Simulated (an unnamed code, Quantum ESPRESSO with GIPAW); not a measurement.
# Solid-state NMR of AlPO4 (Berlinite) by GIPAW, part 2 of 2

Wanted: NMR shieldings and quadrupolar couplings for each site of AlPO4 (Berlinite).

**The experiment to be reproduced.** 31P isotropic shift -24 ppm, in “Formation of Geopolymers Using Sodium Silicate Solution and Aluminum Orthophosphate” (2020; PMC7560488). Shifts are on the scales named with the reference lines below. The 27Al shift is 45 ppm against aqueous Al3+, in “On the use of atomistic simulations to aid bulk metallic glasses structural elucidation with solid-state NMR” (2017; PMC5571217), quoting earlier work.

Quantum ESPRESSO with GIPAW; PBEsol.

So far. Step 3 (Magnetic response): In this run the largest span is that of O(1) (site symmetry 1), with principal values 147.1, 152.1 and 236.8 ppm.

## 4. Quadrupolar couplings

Level of this step: DFT, PBEsol, plane-wave PAW, default files, scalar-relativistic, field gradients (unnamed code).

27Al and 17O have a quadrupole moment, which couples to the field gradient and broadens the lines. The gradient is a property of the ground-state density and needs no response; it is taken from a second code that counts the whole PAW charge. C_Q = eQV_zz/h, with Q = 0.1466 barn for 27Al, -0.02558 barn for 17O.

This step: DFT, PBEsol, plane-wave PAW, default files (PAW set soft_2), scalar-relativistic, field gradients (unnamed code), on the same atoms.

File input.yaml:

```yaml
crystal:
  lattice:
    - [4.9438, 0.0, 0.0]
    - [-2.4719, 4.2814563912, 0.0]
    - [0.0, 0.0, 10.9498]
  atoms:
    - { symbol: P, position: [0.5365010835, 0.5365010835, 0.0] }
    - { symbol: P, position: [0.0, 0.4634989165, 0.33333333] }
    - { symbol: P, position: [0.4634989165, 0.0, 0.66666667] }
    - { symbol: Al, position: [0.5370529756, 0.5370529756, 0.5] }
    - { symbol: Al, position: [0.0, 0.4629470244, 0.83333333] }
    - { symbol: Al, position: [0.4629470244, 0.0, 0.16666667] }
    - { symbol: O, position: [0.1490064488, 0.7362059304, 0.714450223] }
    - { symbol: O, position: [0.8509935512, 0.5871994816, 0.952216437] }
    - { symbol: O, position: [0.5871994816, 0.8509935512, 0.047783563] }
    - { symbol: O, position: [0.7362059304, 0.1490064488, 0.285549777] }
    - { symbol: O, position: [0.2637940696, 0.4128005184, 0.381116893] }
    - { symbol: O, position: [0.4128005184, 0.2637940696, 0.618883107] }
    - { symbol: O, position: [0.1159353279, 0.7025735845, 0.228371024] }
    - { symbol: O, position: [0.8840646721, 0.5866382566, 0.438295636] }
    - { symbol: O, position: [0.5866382566, 0.8840646721, 0.561704364] }
    - { symbol: O, position: [0.7025735845, 0.1159353279, 0.771628976] }
    - { symbol: O, position: [0.2974264155, 0.4133617434, 0.895037694] }
    - { symbol: O, position: [0.4133617434, 0.2974264155, 0.104962306] }
kpoints:
  mp_grid: { grid: [4, 4, 2] }
scf:
  occupations: { method: fixed }
hamiltonian:
  xc: pbesol
  pseudopotentials: { kind: paw, frozen_core: stored }
output:
  forces: false
  stress: false
  efg: { quadrupole_moments_barn: { Al: 0.1466, O: -0.02558 } }
```

The run is started by

```bash
$ dft run input.yaml --threads 4 --pin off --max-ram 16384MiB --backend cpu --events-out ev --progress --plain --runs-dir out
```

Log:

```text
[... set-up, SCF cycles and energies left out ...]
--- PAW observables at the nuclei: V_zz in 10²¹ V/m², potentials from the cell's mean, atoms counted from 1 ---
  atom   1  P  V_zz =    +0.447960   η = 0.8325   by run symmetry: allowed
  atom   2  P  V_zz =    +0.447960   η = 0.8325   by run symmetry: allowed
  atom   3  P  V_zz =    +0.447960   η = 0.8325   by run symmetry: allowed
  atom   4  Al V_zz =    +0.984644   η = 0.4281   by run symmetry: allowed   C_q = +3.4903 MHz
  atom   5  Al V_zz =    +0.984644   η = 0.4281   by run symmetry: allowed   C_q = +3.4903 MHz
  atom   6  Al V_zz =    +0.984644   η = 0.4281   by run symmetry: allowed   C_q = +3.4903 MHz
  atom   7  O  V_zz =   +10.652602   η = 0.1475   by run symmetry: allowed   C_q = -6.5889 MHz
  atom   8  O  V_zz =   +10.652602   η = 0.1475   by run symmetry: allowed   C_q = -6.5889 MHz
  atom   9  O  V_zz =   +10.652602   η = 0.1475   by run symmetry: allowed   C_q = -6.5889 MHz
  atom  10  O  V_zz =   +10.652602   η = 0.1475   by run symmetry: allowed   C_q = -6.5889 MHz
  atom  11  O  V_zz =   +10.652602   η = 0.1475   by run symmetry: allowed   C_q = -6.5889 MHz
  atom  12  O  V_zz =   +10.652602   η = 0.1475   by run symmetry: allowed   C_q = -6.5889 MHz
  atom  13  O  V_zz =   +10.678661   η = 0.2053   by run symmetry: allowed   C_q = -6.6050 MHz
  atom  14  O  V_zz =   +10.678661   η = 0.2053   by run symmetry: allowed   C_q = -6.6050 MHz
  atom  15  O  V_zz =   +10.678661   η = 0.2053   by run symmetry: allowed   C_q = -6.6050 MHz
  atom  16  O  V_zz =   +10.678661   η = 0.2053   by run symmetry: allowed   C_q = -6.6050 MHz
  atom  17  O  V_zz =   +10.678661   η = 0.2053   by run symmetry: allowed   C_q = -6.6050 MHz
  atom  18  O  V_zz =   +10.678661   η = 0.2053   by run symmetry: allowed   C_q = -6.6050 MHz
[the lines on potentials at the nuclei are left out]
```

Wall time 3.7 s (4 threads of Arm Neoverse V1, shared host); peak memory 0.61 GiB.

Among nuclei of half-integer spin the second-order effect is largest for 17O on O(2) (spin 5/2, C_Q -6.60 MHz): at 9.4 T it moves the centre of gravity of the MAS line by -90 ppm from δ_iso, and by a quarter of that at twice the field, by δ_Q = −(3/40)(C_Q/ν0)²(1 + η²/3)[I(I+1) − 3/4]/[I²(2I−1)²] × 10⁶ ppm with ν0 = 54.3 MHz.

## 5. NMR parameters by site

Spectra are read against a reference compound, and shifts rise as shieldings fall. A slope other than one corrects for the functional's tendency to overstate or understate differences of shielding.

Shifts follow from reference lines fitted to measured solids with this functional and these files. 31P: δ = (270.5 − σ) / 1.170, zero at H3PO4 85%, fitted to 8 measured values, from BPO4, CaP2H6O9, CsH2PO4, GaPO4, Li3PO4, Na2PHO4 and NH4H2PO4, with a scatter of 1.1 ppm r.m.s. (this compound left out), on σ without the shape term. Kinds of site that fitted badly were split off after the misses were seen, so the scatter is that of the points kept.

Covalently bonded atoms count as neighbours within 1.18 times the sum of their radii. Otherwise a cation's neighbours lie within 1.2 times its shortest bond (1.3 for large cations, each anion's radius taken off where they differ), and an anion's are the cations that count it.

```tsv
site	atom no.	atoms in cell	surroundings	bonds (Å)	δ_iso (ppm)	C_Q (MHz)	η_Q
P	1	3	PO4, Q4(4Al)	1.538	-22.9	-	-
Al	4	3	AlO4	1.74 to 1.75	-	3.49	0.43
O(1)	7	6	bridging Al-O-P, 140°	1.54 to 1.75	-	-6.59	0.15
O(2)	13	6	bridging Al-O-P, 140°	1.54 to 1.74	-	-6.60	0.21
```

The 2 O sites spread over 1.7 ppm in shielding, from O(2) (least shielded) to O(1).

Simulated spectrum, 31P MAS at 30 kHz, 18.8 T (324.3 MHz), lines broadened by 1.2 ppm; rigid lattice, with dipolar and J couplings left out: a single narrow line at -22.9 ppm.

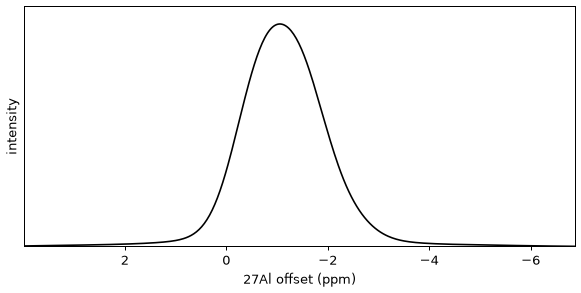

Simulated spectrum: 27Al fast MAS, 23.5 T (260.9 MHz), central transition to second order, lines broadened by 1 ppm; the axis counts ppm from the isotropic position of Al, as −Δσ; rigid lattice, with dipolar and J couplings and satellite transitions left out. Most prominent maxima (ppm: height): -1.07: 1.00.

## 6. Other settings and structures

Each row names what was changed: another functional shows how far the paramagnetic term hangs on the exchange-correlation form.

Changes of σ_iso (ppm) against the run above (PBEsol, cutoffs 55 and 330 Ry, mesh 4×4×2).

```tsv
run	f-sum miss	P	Al	O(1)	O(2)
LDA	0.0053	-16.6	-11.0	-8.8	-8.7
```

## 7. Comparison with the measured values

```tsv
quantity	site	measured	calculated	difference
31P isotropic shift (ppm)	P	-24	-22.9	+1.1
```

Without a fitted line the measured shift still tests the calculation: for an exact theory σ + δ is one number for all compounds of a nucleus, up to the shape term, which is left out of σ and differs by some ppm between compounds.

```tsv
nucleus, site	σ_iso (ppm)	measured δ (ppm)	σ + δ (ppm)	σ + δ of other compounds, same level
27Al, Al	507.3	45	552.3	Al2O3 544.9
```

## 8. Results

```yaml
31p_shift: -22.9 ppm
27al_shielding_without_shape_term: 507.3 ppm
27al_size_of_c_q: 3.49 MHz
17o_shielding_without_shape_term: 177.0, 178.7 ppm
17o_size_of_c_q: 6.60, 6.59 MHz
```

**Reading.** 31P has one site (PO4, Q4(4Al)), with isotropic shift -22.9 ppm. For 27Al, σ + δ is 552.3 ppm here and 544.9 ppm in Al2O3: with that reference and slope one the shift would be off by -7.4 ppm. Verdict on the shifts: 31P good, missed by 1.2 ppm at most, 1.1 times the scatter of its line. A finer mesh and a higher cutoff were not carried through on these files. The largest change with the functional is 16.6 ppm in absolute shielding; part of that drops out once each functional has its own reference line. In PBE checks against another PAW code, field gradients made this way came out (cores as stored) 4 to 9 % larger on O (three silicas and corundum) and 6 % smaller on Al (corundum alone). This build of gipaw.x prints that it is not audited and that its numbers are no references by themselves. It also reports spline_ps as false although the input sets it; why was not traced. The field gradients use PAW files made for PBE.

[Banner, clock, file and message-heading lines were taken out of the pw.x and gipaw.x logs.]

[Logs are printed without paths, hosts, clocks, repeated set-up lines and the standing remarks that a program may print on its own settings, such as how far it seeks lower states.]

[Hosts, paths, dates, database ids (printed as entryN), source tags and the programs' standing remarks are cut or masked in the printed files.]

[Where no reference line passes its bar on scatter, no shift is given, so a measured shift of this compound may stand uncompared.]

[This study's Quantum ESPRESSO runs used a patched development version (8.0dev).]
